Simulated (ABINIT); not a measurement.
## TlBr (Pm-3m): G0W0 with ABINIT, start to end

Aim: the G0W0 gap of TlBr (Pm-3m) on PBE, step by step.

Calculated with ABINIT 10.8.3; PBE and many-body steps on it, plane waves.

## 1. Starting point

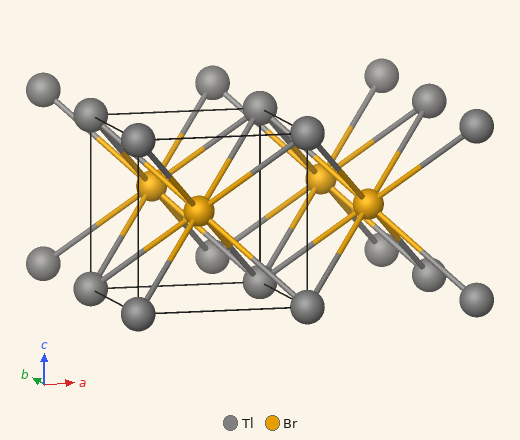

Start, viewed slightly off an axis; thallium grey, bromine orange. 2×2×1 cells are drawn. Some periodic images of atoms are drawn too.

The cell and positions come from the Crystallography Open Database and are kept as given unless a step says otherwise. Spin-orbit coupling is left out unless a step names it.

## 2. Ground state

This step: ABINIT 10.8.3; DFT, PBE, plane waves, norm-conserving pseudopotentials.

The ground-state density comes first.

Contents of run.abi:

```
acell 3*1.0 Angstrom
rprim 
  3.980000000000 0.000000000000 0.000000000000
  0.000000000000 3.980000000000 0.000000000000
  0.000000000000 0.000000000000 3.980000000000
ntypat 2
znucl 81 35
natom 2
typat 1 2
xred 
  0.000000000000 0.000000000000 0.000000000000
  0.500000000000 0.500000000000 0.500000000000
pp_dirpath "pseudos"
pseudos "Tl.upf, Br.upf"
ecut 34
ngkpt 6 6 6
nshiftk 1
shiftk 0 0 0
kptopt 1
chksymbreak 0
nband 24
occopt 1
tolvrs 1e-10
nstep 60
prtwf 0
optforces 0
optstress 0
indata_prefix "in"
outdata_prefix "out"
tmpdata_prefix "tmp"
```

Run with:

```console
OMP_NUM_THREADS=1 mpirun -n 8 abinit run.abi > log
```

Numbers of over 12 decimals in the logs are rounded to 6 here.

Log:

```text
.Version 10.8.3 of ABINIT. v10.8.2 released Aug 2026.

 Symmetries : space group Pm -3 m (#221); Bravais cP (primitive cubic)
================================================================================
 Values of the parameters that define the memory need of the present run
     intxc =       0    ionmov =       0      iscf =       7    lmnmax =       7
     lnmax =       7     mgfft =      40  mpssoang =       4    mqgrid =    3001
     natom =       2  nloc_mem =       1    nspden =       1   nspinor =       1
    nsppol =       1      nsym =      48    n1xccc =    2501    ntypat =       2
    occopt =       1   xclevel =       2
-    mband =          24        mffmem =           1         mkmem =           3
       mpw =        4052          nfft =       64000          nkpt =          20
================================================================================
  Rough estimation (10% accuracy) of disk space for files :
================================================================================

--------------------------------------------------------------------------------
------------- Echo of variables that govern the present computation ------------
--------------------------------------------------------------------------------
 -outvars: echo values of preprocessed input variables --------
            acell      1.8897261259E+00  1.8897261259E+00  1.8897261259E+00 Bohr

      chksymbreak           0
             ecut      3.40000000E+01 Hartree
-          fftalg         312

              ixc     -101130
              kpt      0.00000000E+00  0.00000000E+00  0.00000000E+00
                       1.66666667E-01  0.00000000E+00  0.00000000E+00
                       3.33333333E-01  0.00000000E+00  0.00000000E+00
                       5.00000000E-01  0.00000000E+00  0.00000000E+00
                       1.66666667E-01  1.66666667E-01  0.00000000E+00
                       3.33333333E-01  1.66666667E-01  0.00000000E+00
                       5.00000000E-01  1.66666667E-01  0.00000000E+00
                       3.33333333E-01  3.33333333E-01  0.00000000E+00
                       5.00000000E-01  3.33333333E-01  0.00000000E+00
   [... 9 further rows ...]
                       5.00000000E-01  5.00000000E-01  3.33333333E-01
                       5.00000000E-01  5.00000000E-01  5.00000000E-01
         kptrlatt        6    0    0      0    6    0      0    0    6
          kptrlen      4.51266599E+01
P           mkmem           3
            natom           2
            nband          24
            ngfft          40      40      40
             nkpt          20
            nstep          60
             nsym          48
           ntypat           2
              occ      2.000000  2.000000  2.000000  2.000000  2.000000  2.000000
                       2.000000  2.000000  2.000000  2.000000  2.000000  2.000000
                       2.000000  2.000000  2.000000  2.000000  2.000000  2.000000
                       2.000000  0.000000  0.000000  0.000000  0.000000  0.000000
        optforces           0
        optstress           0
            prtwf           0
            rprim      3.9800000000E+00  0.0000000000E+00  0.0000000000E+00
[...]
spgroup         221

           tolvrs      1.00000000E-10

             xred      0.0000000000E+00  0.0000000000E+00  0.0000000000E+00
[...]
znucl       81.00000   35.00000

================================================================================

 chkinp: Checking input parameters for consistency.

================================================================================
== DATASET  1 ==================================================================
-   mpi_nproc: 8, omp_nthreads: 1 (-1 if OMP is not activated)

--- !DatasetInfo
iteration_state: {dtset: 1, }
dimensions: {natom: 2, nkpt: 20, mband: 24, nsppol: 1, nspinor: 1, nspden: 1, mpw: 4052, }
cutoff_energies: {ecut:  34.0, pawecutdg:  -1.0, }
electrons: {nelect:   3.80000000E+01, charge:   0.00000000E+00, occopt:   1.00000000E+00, tsmear:   1.00000000E-02, }

 Real(R)+Recip(G) space primitive vectors, cartesian coordinates (Bohr,Bohr^-1):
 R(1)=  7.5211100  0.0000000  0.0000000  G(1)=  0.1329591  0.0000000  0.0000000
 R(2)=  0.0000000  7.5211100  0.0000000  G(2)=  0.0000000  0.1329591  0.0000000
 R(3)=  0.0000000  0.0000000  7.5211100  G(3)=  0.0000000  0.0000000  0.1329591
 Unit cell volume ucvol=  4.2544735E+02 bohr^3
 Angles (23,13,12)=  9.00000000E+01  9.00000000E+01  9.00000000E+01 degrees

 getcut: wavevector=  0.0000  0.0000  0.0000  ngfft=  40  40  40
         ecut(hartree)=     34.000   => boxcut(ratio)=   2.02616

--- Pseudopotential description ------------------------------------------------
- Tl Generated using ONCVPSP code by D. R. Hamann
- 81.00000  21.00000  220201                  znucl, zion, pspdat
12 -101130 3 -1 2026                          pspcod,pspxc,lmax,lloc,mmax
     nproj     2     2     2     1
  pspatm : epsatm=   25.91746799
         --- l  ekb(1:nproj) -->
[...]
3    7.670230
 pspatm: atomic psp has been read  and splines computed

- Br Generated using ONCVPSP code by D. R. Hamann
- 35.00000  17.00000  171031                  znucl, zion, pspdat
12 -101130 2 -1 1098                          pspcod,pspxc,lmax,lloc,mmax
     nproj     2     2     2     0
  pspatm : epsatm=   32.00824270
         --- l  ekb(1:nproj) -->
[...]
2   -9.090900   -4.055053
 pspatm: atomic psp has been read  and splines computed

   2.20117701E+03                                ecore*ucvol(ha*bohr**3)
--------------------------------------------------------------------------------

_setup2: Arith. and geom. avg. npw (full set) are    4029.292    4029.272

================================================================================

--- !BeginCycle
iteration_state: {dtset: 1, }
solver: {iscf: 7, nstep: 60, nline: 4, wfoptalg: 0, }
tolerances: {tolvrs: 1.00E-10, }

     iter   Etot(hartree)      deltaE(h)  residm     vres2
 ETOT  1  -326.29565021150    -3.263E+02 2.630E-01 9.633E+01
 ETOT  2  -326.49110814108    -1.955E-01 1.140E-02 8.344E+00
 ETOT  3  -326.49341046282    -2.302E-03 1.004E-03 2.155E-01
 ETOT  4  -326.49345603919    -4.558E-05 1.602E-03 8.047E-02
 ETOT  5  -326.49346659537    -1.056E-05 3.218E-04 1.979E-03
 ETOT  6  -326.49346737207    -7.767E-07 5.520E-04 8.226E-05
 ETOT  7  -326.49346738454    -1.247E-08 1.319E-04 8.915E-07
 ETOT  8  -326.49346738471    -1.643E-10 4.111E-04 1.951E-08
 ETOT  9  -326.49346738471    -3.638E-12 1.088E-04 9.113E-10
 ETOT 10  -326.49346738471     2.444E-12 2.340E-04 1.681E-11

 At SCF step   10       vres2   =  1.68E-11 < tolvrs=  1.00E-10 =>converged.

--- !ResultsGS
iteration_state: {dtset: 1, }
comment   : Summary of ground state results
lattice_vectors:
- [  7.5211100,   0.0000000,   0.0000000, ]
- [  0.0000000,   7.5211100,   0.0000000, ]
- [  0.0000000,   0.0000000,   7.5211100, ]
lattice_lengths: [   7.52111,    7.52111,    7.52111, ]
lattice_angles: [ 90.000,  90.000,  90.000, ] # degrees, (23, 13, 12)
lattice_volume:   4.2544735E+02
convergence: {deltae:  2.444E-12, res2:  1.681E-11, residm:  2.340E-04, diffor:  0.000E+00, }
etotal    :  -3.26493467E+02
entropy   :   0.00000000E+00
fermie    :   1.40602578E-01
cartesian_stress_tensor: null
pressure_GPa: null
xred      :
- [  0.0000E+00,   0.0000E+00,   0.0000E+00, Tl]
- [  5.0000E-01,   5.0000E-01,   5.0000E-01, Br]
cartesian_forces: null
force_length_stats: {min: null, max: null, mean: null, }

 Integrated electronic density in atomic spheres:
 ------------------------------------------------
 Atom  Sphere_radius  Integrated_density
    1        2.00000         17.33463539
    2        2.00000         14.19170026
================================================================================

 ----iterations are completed or convergence reached----

 Mean square residual over all n,k,spin=   87.046E-08; max=  23.395E-05
 reduced coordinates (array xred) for    2 atoms
       0.000000000000      0.000000000000      0.000000000000
       0.500000000000      0.500000000000      0.500000000000
 rms dE/dt=  0.0000E+00; max dE/dt=  0.0000E+00; dE/dt below (all hartree)
    1       0.000000000000      0.000000000000      0.000000000000
    2       0.000000000000      0.000000000000      0.000000000000

 cartesian coordinates (angstrom) at end:
    1      0.000000     0.000000     0.000000
    2      1.990000     1.990000     1.990000
 length scales=  1.889726125908  1.889726125908  1.889726125908 bohr
              =  1.000000000000  1.000000000000  1.000000000000 angstroms
 prteigrs : about to open file out_EIG
 Fermi (or HOMO) energy (hartree) =   0.14060   Average Vxc (hartree)=  -0.34822
 Eigenvalues (hartree) for nkpt=  20  k points:
 kpt#   1, nband= 24, wtk=  0.00463, kpt=  0.0000  0.0000  0.0000 (reduced coord)
  -4.46988   -2.45276   -2.45276   -2.45276   -2.04517   -2.04517   -2.04517   -2.04516
  -2.04516   -0.36422   -0.23094   -0.23094   -0.22448   -0.22448   -0.22448   -0.03016
   0.09279    0.09279    0.09279    0.39857    0.39857    0.40627    0.40627    0.40627
 prteigrs : prtvol=0 or 1, do not print more k-points.

--- !EnergyTerms
iteration_state     : {dtset: 1, }
comment             : Components of total free energy in Hartree
kinetic             :  1.32442376936394E+02
hartree             :  9.21343225457668E+01
xc                  : -5.66693693132428E+01
Ewald energy        : -1.75759259554774E+02
psp_core            :  5.17379419602164E+00
local_psp           : -2.81665086809098E+02
non_local_psp       : -4.21502453857751E+01
total_energy        : -3.26493467384707E+02
total_energy_eV     : -8.88433984779487E+03
band_energy         : -4.66096688406452E+01

== END DATASET(S) ==============================================================
================================================================================

 -outvars: echo values of variables after computation  --------
           etotal     -3.2649346738E+02
            nband          24
             nkpt          20
          spgroup         221
 [... the other variables as echoed above ...]

 Calculation completed.
```

It took 17 s on 8 MPI ranks of Intel Xeon Platinum 8175M at 2.50GHz (Skylake/Cascade Lake), shared host; peak memory 0.63 GiB; 2.2 min of CPU time.

Numbers from this step:

```yaml
total_energy: -8884.3398 eV
gap: 1.863 eV
k_of_the_valence_top: 0.5, 0, 0
k_of_the_conduction_bottom: 0.5, 0, 0
least_direct_gap: 1.863 eV
```

The gap is direct, at (0.500, 0.000, 0.000).

## 3. Bands along the symmetry lines

The cheap functional maps the bands first; the places of the edges decide which points the dearer methods must see.

Contents of run.abi:

```
acell 3*1.0 Angstrom
rprim 
  3.980000000000 0.000000000000 0.000000000000
  0.000000000000 3.980000000000 0.000000000000
  0.000000000000 0.000000000000 3.980000000000
ntypat 2
znucl 81 35
natom 2
typat 1 2
xred 
  0.000000000000 0.000000000000 0.000000000000
  0.500000000000 0.500000000000 0.500000000000
pp_dirpath "pseudos"
pseudos "Tl.upf, Br.upf"
ecut 34
iscf -2
irdden 1
kptopt 0
nkpt 50
kpt 
  0.00000000 0.00000000 0.00000000
  0.00000000 0.06250000 0.00000000
  0.00000000 0.12500000 0.00000000
  0.00000000 0.18750000 0.00000000
  0.00000000 0.25000000 0.00000000
  0.00000000 0.31250000 0.00000000
  0.00000000 0.37500000 0.00000000
  0.00000000 0.43750000 0.00000000
  0.00000000 0.50000000 0.00000000
  0.06250000 0.50000000 0.00000000
  0.12500000 0.50000000 0.00000000
  0.18750000 0.50000000 0.00000000
  0.25000000 0.50000000 0.00000000
  0.31250000 0.50000000 0.00000000
  0.37500000 0.50000000 0.00000000
  0.43750000 0.50000000 0.00000000
  0.50000000 0.50000000 0.00000000
  0.43750000 0.43750000 0.00000000
  0.37500000 0.37500000 0.00000000
  0.31250000 0.31250000 0.00000000
  0.25000000 0.25000000 0.00000000
  0.18750000 0.18750000 0.00000000
  0.12500000 0.12500000 0.00000000
  0.06250000 0.06250000 0.00000000
  0.00000000 0.00000000 0.00000000
  0.06250000 0.06250000 0.06250000
  0.12500000 0.12500000 0.12500000
  0.18750000 0.18750000 0.18750000
  0.25000000 0.25000000 0.25000000
  0.31250000 0.31250000 0.31250000
  0.37500000 0.37500000 0.37500000
  0.43750000 0.43750000 0.43750000
  0.50000000 0.50000000 0.50000000
  0.43750000 0.50000000 0.43750000
  0.37500000 0.50000000 0.37500000
  0.31250000 0.50000000 0.31250000
  0.25000000 0.50000000 0.25000000
  0.18750000 0.50000000 0.18750000
  0.12500000 0.50000000 0.12500000
  0.06250000 0.50000000 0.06250000
  0.00000000 0.50000000 0.00000000
  0.50000000 0.50000000 0.50000000
  0.50000000 0.50000000 0.43750000
  0.50000000 0.50000000 0.37500000
  0.50000000 0.50000000 0.31250000
  0.50000000 0.50000000 0.25000000
  0.50000000 0.50000000 0.18750000
  0.50000000 0.50000000 0.12500000
  0.50000000 0.50000000 0.06250000
  0.50000000 0.50000000 0.00000000
istwfk *1
nband 26
nbdbuf 2
tolwfr 1e-08
nstep 40
prtwf 0
prtvol 0
indata_prefix "in"
outdata_prefix "out"
tmpdata_prefix "tmp"
```

Log:

```text
.Version 10.8.3 of ABINIT. v10.8.2 released Aug 2026.

 Symmetries : space group Pm -3 m (#221); Bravais cP (primitive cubic)
[... echo of the input left out ...]
== DATASET  1 ==================================================================
-   mpi_nproc: 8, omp_nthreads: 1 (-1 if OMP is not activated)

--- !DatasetInfo
iteration_state: {dtset: 1, }
dimensions: {natom: 2, nkpt: 50, mband: 26, nsppol: 1, nspinor: 1, nspden: 1, mpw: 4068, }
cutoff_energies: {ecut:  34.0, pawecutdg:  -1.0, }
electrons: {nelect:   3.80000000E+01, charge:   0.00000000E+00, occopt:   1.00000000E+00, tsmear:   1.00000000E-02, }

 Real(R)+Recip(G) space primitive vectors, cartesian coordinates (Bohr,Bohr^-1):
 R(1)=  7.5211100  0.0000000  0.0000000  G(1)=  0.1329591  0.0000000  0.0000000
 R(2)=  0.0000000  7.5211100  0.0000000  G(2)=  0.0000000  0.1329591  0.0000000
 R(3)=  0.0000000  0.0000000  7.5211100  G(3)=  0.0000000  0.0000000  0.1329591
 Unit cell volume ucvol=  4.2544735E+02 bohr^3
 Angles (23,13,12)=  9.00000000E+01  9.00000000E+01  9.00000000E+01 degrees

 getcut: wavevector=  0.0000  0.0000  0.0000  ngfft=  40  40  40
         ecut(hartree)=     34.000   => boxcut(ratio)=   2.02616

--- Pseudopotential description ------------------------------------------------
- Tl Generated using ONCVPSP code by D. R. Hamann
- 81.00000  21.00000  220201                  znucl, zion, pspdat
12 -101130 3 -1 2026                          pspcod,pspxc,lmax,lloc,mmax
     nproj     2     2     2     1
  pspatm : epsatm=   25.91746799
         --- l  ekb(1:nproj) -->
             0   15.652818    1.765788
             1    7.550351    1.235040
             2    3.870454    0.539641
             3    7.670230
 pspatm: atomic psp has been read  and splines computed

- Br Generated using ONCVPSP code by D. R. Hamann
- 35.00000  17.00000  171031                  znucl, zion, pspdat
12 -101130 2 -1 1098                          pspcod,pspxc,lmax,lloc,mmax
     nproj     2     2     2     0
  pspatm : epsatm=   32.00824270
         --- l  ekb(1:nproj) -->
[...]
pspatm: atomic psp has been read  and splines computed

--------------------------------------------------------------------------------

================================================================================
 prteigrs : about to open file out_EIG
 Non-SCF case, kpt    1 (  0.00000  0.00000  0.00000), residuals and eigenvalues=
  5.05E-09  2.85E-09  3.17E-09  7.59E-09  2.13E-09  4.49E-09  7.16E-09  1.18E-09
  4.45E-09  5.03E-09  1.44E-09  5.18E-09  4.48E-09  7.27E-09  4.97E-09  3.92E-09
  2.69E-09  4.78E-09  9.86E-09  4.32E-09  8.67E-09  3.03E-09  7.12E-09  6.64E-09
  1.83E-06  5.19E-07
 -4.4699E+00 -2.4528E+00 -2.4528E+00 -2.4528E+00 -2.0452E+00 -2.0452E+00
 -2.0452E+00 -2.0452E+00 -2.0452E+00 -3.6422E-01 -2.3094E-01 -2.3094E-01
 -2.2448E-01 -2.2448E-01 -2.2448E-01 -3.0160E-02  9.2786E-02  9.2786E-02
[...]
5.5074E-01  6.3585E-01
 Non-SCF case, kpt    2 (  0.00000  0.06250  0.00000), residuals and eigenvalues=
[...]
Non-SCF case, kpt    3 (  0.00000  0.12500  0.00000), residuals and eigenvalues=
[...]
Non-SCF case, kpt   49 (  0.50000  0.50000  0.06250), residuals and eigenvalues=
[...]
Non-SCF case, kpt   50 (  0.50000  0.50000  0.00000), residuals and eigenvalues=
[...]
-2.2607E-01 -2.2462E-01 -2.2258E-01  2.9607E-03  3.3068E-02  3.3068E-02
  1.1421E-01  3.1966E-01  3.1966E-01  4.1216E-01  4.2356E-01  5.2094E-01
[...]
--- !ResultsGS
iteration_state: {dtset: 1, }
comment   : Summary of ground state results
lattice_vectors:
- [  7.5211100,   0.0000000,   0.0000000, ]
- [  0.0000000,   7.5211100,   0.0000000, ]
- [  0.0000000,   0.0000000,   7.5211100, ]
lattice_lengths: [   7.52111,    7.52111,    7.52111, ]
lattice_angles: [ 90.000,  90.000,  90.000, ] # degrees, (23, 13, 12)
lattice_volume:   4.2544735E+02
convergence: {deltae:  0.000E+00, res2:  0.000E+00, residm:  9.991E-09, diffor:  0.000E+00, }
etotal    :  -3.26493467E+02
entropy   :   0.00000000E+00
fermie    :   1.40602578E-01
cartesian_stress_tensor: null
pressure_GPa: null
xred      :
- [  0.0000E+00,   0.0000E+00,   0.0000E+00, Tl]
- [  5.0000E-01,   5.0000E-01,   5.0000E-01, Br]
cartesian_forces: null
force_length_stats: {min: null, max: null, mean: null, }

 Integrated electronic density in atomic spheres:
 ------------------------------------------------
 Atom  Sphere_radius  Integrated_density
[...]
================================================================================

 ----iterations are completed or convergence reached----

 Mean square residual over all n,k,spin=   52.140E-10; max=  99.907E-10
 reduced coordinates (array xred) for    2 atoms
       0.000000000000      0.000000000000      0.000000000000
       0.500000000000      0.500000000000      0.500000000000

 cartesian coordinates (angstrom) at end:
    1      0.000000     0.000000     0.000000
    2      1.990000     1.990000     1.990000
 length scales=  1.889726125908  1.889726125908  1.889726125908 bohr
              =  1.000000000000  1.000000000000  1.000000000000 angstroms
 prteigrs : about to open file out_EIG
 Eigenvalues (hartree) for nkpt=  50  k points:
 kpt#   1, nband= 26, wtk=  1.00000, kpt=  0.0000  0.0000  0.0000 (reduced coord)
[...]
kpt#   2, nband= 26, wtk=  1.00000, kpt=  0.0000  0.0625  0.0000 (reduced coord)
[...]
kpt#   3, nband= 26, wtk=  1.00000, kpt=  0.0000  0.1250  0.0000 (reduced coord)
[...]
kpt#  49, nband= 26, wtk=  1.00000, kpt=  0.5000  0.5000  0.0625 (reduced coord)
[...]
0.53178    0.54035
 kpt#  50, nband= 26, wtk=  1.00000, kpt=  0.5000  0.5000  0.0000 (reduced coord)
[...]
-2.04516   -0.35139   -0.22828   -0.22607   -0.22607   -0.22462   -0.22258    0.00296
   0.03307    0.03307    0.11421    0.31966    0.31966    0.41216    0.42356    0.52094
   0.52729    0.52729

== END DATASET(S) ==============================================================
================================================================================

 -outvars: echo values of variables after computation  --------
            nband          26
             nkpt          50
          spgroup         221
 [... the other variables as echoed above ...]

 Calculation completed.
```

Elapsed: 18 s, on 8 MPI ranks; peak memory 0.61 GiB.

This step gave:

```
gap                        : 1.863 eV
k of the valence top       : 0, 0.5, 0
k of the conduction bottom : 0, 0.5, 0
least direct gap           : 1.863 eV
```

The gap is 1.863 eV, as in the run before at this level.

The electronic bands at the labelled points (eV, zero at the top of the highest filled band):

```csv
point,band 16,band 17,band 18,band 19,band 20,band 21,band 22,band 23
Γ,-4.65,-1.30,-1.30,-1.30,7.02,7.02,7.23,7.23
X,-5.53,-0.80,-0.80,0.00,1.86,5.77,5.77,8.02
M,-3.75,-2.93,-2.93,-0.72,4.87,4.87,7.39,7.70
Γ,-4.65,-1.30,-1.30,-1.30,7.02,7.02,7.23,7.23
R,-2.75,-1.92,-1.92,-1.92,2.15,2.15,2.15,12.81
X,-5.53,-0.80,-0.80,0.00,1.86,5.77,5.77,8.02
jump to R,-2.75,-1.92,-1.92,-1.92,2.15,2.15,2.15,12.81
M,-3.75,-2.93,-2.93,-0.72,4.87,4.87,7.39,7.70
```

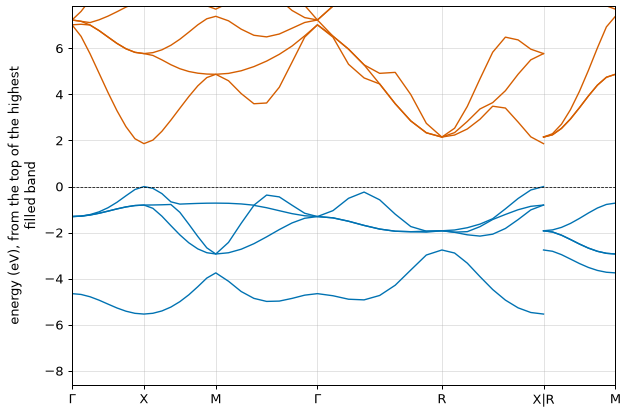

Electronic bands along the path; lines of filled and empty bands in two colours.

(Continued in part 2 of 2.)

[Paths, hosts, dates, memory and timing lines, banners, echoed tables and standing remarks are left out of the program output.]

[Logs are printed without paths, hosts, clocks, repeated set-up lines and the standing remarks that a program may print on its own settings, such as how far it seeks lower states.]

[Runs of the session that timed out or met a known fault of the program may be left out.]

[Hosts, paths, dates, database ids (printed as entryN), source tags and the programs' standing remarks are cut or masked in the printed files.]

[G0W0 gaps are taken among the corrected bands and points alone; a level outside them can change the order at an edge.]

[Where the unnamed code stands beside ABINIT at settings called matched, ABINIT's density can come from a denser mesh and the files from another edition; pairs whose starting gaps differed by over 0.03 eV were left out, so agreement reads better than it is.]
